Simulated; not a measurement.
## Electronic structure of BaCoSO in real space

The calculation's input:

```
crystal:
  lattice:
    - [2.0310727073, -6.4996591535, 0.0]
    - [2.0310727073, 6.4996591535, 0.0]
    - [0.0, 0.0, 6.2204693251]
  atoms:
    - { symbol: Ba, position: [0.386378, 0.613622, 0.75] }
    - { symbol: Ba, position: [0.613622, 0.386378, 0.25] }
    - { symbol: Co, position: [0.094361, 0.905639, 0.75], spin: 2.0 }
    - { symbol: Co, position: [0.905639, 0.094361, 0.25], spin: 2.0 }
    - { symbol: S, position: [0.690433, 0.309567, 0.75] }
    - { symbol: S, position: [0.309567, 0.690433, 0.25] }
    - { symbol: O, position: [0.0, 0.0, 0.0] }
    - { symbol: O, position: [0.0, 0.0, 0.5] }
hamiltonian:
  xc: pbesol
  pseudopotentials: { kind: paw }
magnetization:
  spin_polarized: true
kpoints:
  mp_grid: { grid: [7, 7, 5] }
scf:
  occupations: { method: fermi_dirac, width: 0.05 }
output:
  forces: true
  stress: true
  eigenvalues: true
  write_density: true
  write_potential: true
  elf: true
  volumetric_format: npy
```

Command:

```sh
dft run input.yaml --threads 4 --pin off --max-ram 11264MiB --backend cpu --events-out ev --progress --plain --runs-dir out
```

Below, planes, directions and counts refer to the conventional cell (a = 4.06 Å, b = 13.00 Å, c = 6.22 Å, α = 90.00°, β = 90.00°, γ = 90.00°).

Space group Cmcm; a structure from a database of computed crystals, not necessarily the ambient phase; not relaxed (largest force 0.7 eV/Å); computed pressure about −9 GPa in this cell; the SCF solution may not be the lowest one; the program warned that another magnetic order may lie lower; spin-polarised.

The calculation used Kohn-Sham DFT of a periodic cell, PBEsol, built-in PAW.

The density is the valence pseudo-density of a PAW calculation; it isn't the true density close to the nuclei.

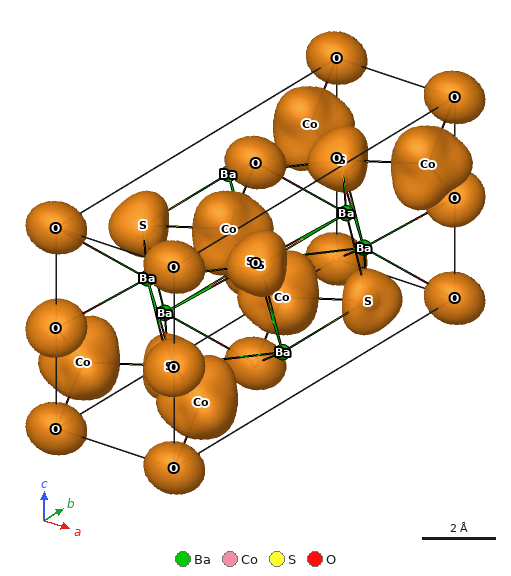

Figure 1. Isosurface of the spin density (up minus down) at +0.03 e/Å³ (orange), seen at an oblique angle. Sticks mark near contacts.

> Where is the spin, and how is it ordered?

The spin density sits on Co: +2.2 μB (×4) in one cell of 16 atoms, with smaller moments on other sites: S (up to +0.16 μB) and O (up to +0.30 μB): parallel moments (a ferromagnetic arrangement) in this solution. The cell of the calculation (8 atoms) carries 6.0 μB of net spin moment.

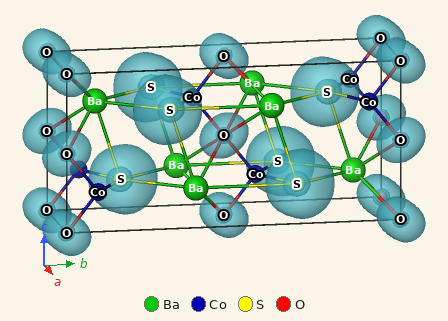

Figure 2. Isosurface of the electron localisation function at 0.65 (cyan), seen slightly off an axis. Core shells and regions of very low density are left out. Sticks mark near contacts.

> What do the ELF domains correspond to?

At this value the surface marks out four regions wrapped around O (the valence shell of each) and four regions wrapped around S (the valence shell of each), counted in one cell of 16 atoms. Any copies at cell faces, edges or corners count once.


Co–O (1.98 Å): the ELF peaks at about 0.80 in the valence shell of O, 0.6 Å from its nucleus, and is about 0.15 at the midpoint (no localised pair shows between them). Co–S (2.38 Å): the ELF peaks at about 0.85 in the valence shell of S, 0.8 Å from its nucleus, and is about 0.45 at the midpoint.

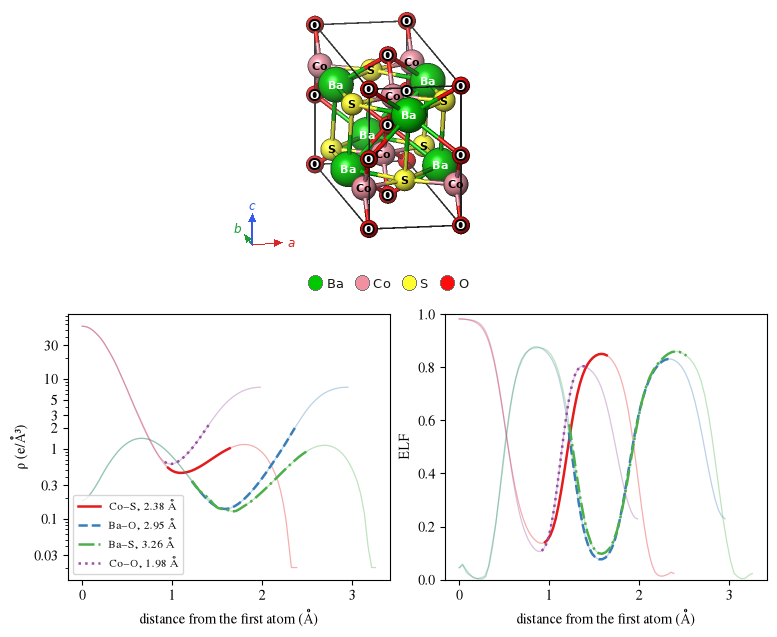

Figure 3. Valence charge density (pseudo) and electron localisation function along straight lines between neighbouring atoms. Thin, pale parts lie inside the atomic spheres. The structure is drawn too.

> What can be read from the curves?

Co–S (2.38 Å): ρ at the midpoint is about 0.47 e/Å³; the ELF peaks at about 0.85 in the valence shell of S, 0.8 Å from its nucleus, and is about 0.45 at the midpoint.
Ba–O (2.95 Å): ρ is about 0.15 e/Å³ halfway; the ELF is about 0.10 at the midpoint (no localised pair shows between them).
Ba–S (3.26 Å): ρ at the midpoint is about 0.13 e/Å³; the ELF peaks at about 0.85 in the valence shell of S, 0.9 Å from its nucleus, and drops to about 0.10 between the two atoms (no shared electron pair shows on this line).
Co–O (1.98 Å): the density is about 0.6 e/Å³ at the midpoint; the ELF peaks at about 0.80 in the valence shell of O, 0.6 Å from its nucleus, and is about 0.15 at the midpoint; no shared electron pair shows on this line.

A run of the PBEsol single point behind this (8 atoms in its input) took 36 s on 4 threads of Arm Neoverse V1, with a peak memory of 0.97 GiB. The host was shared, and the program was a development build.
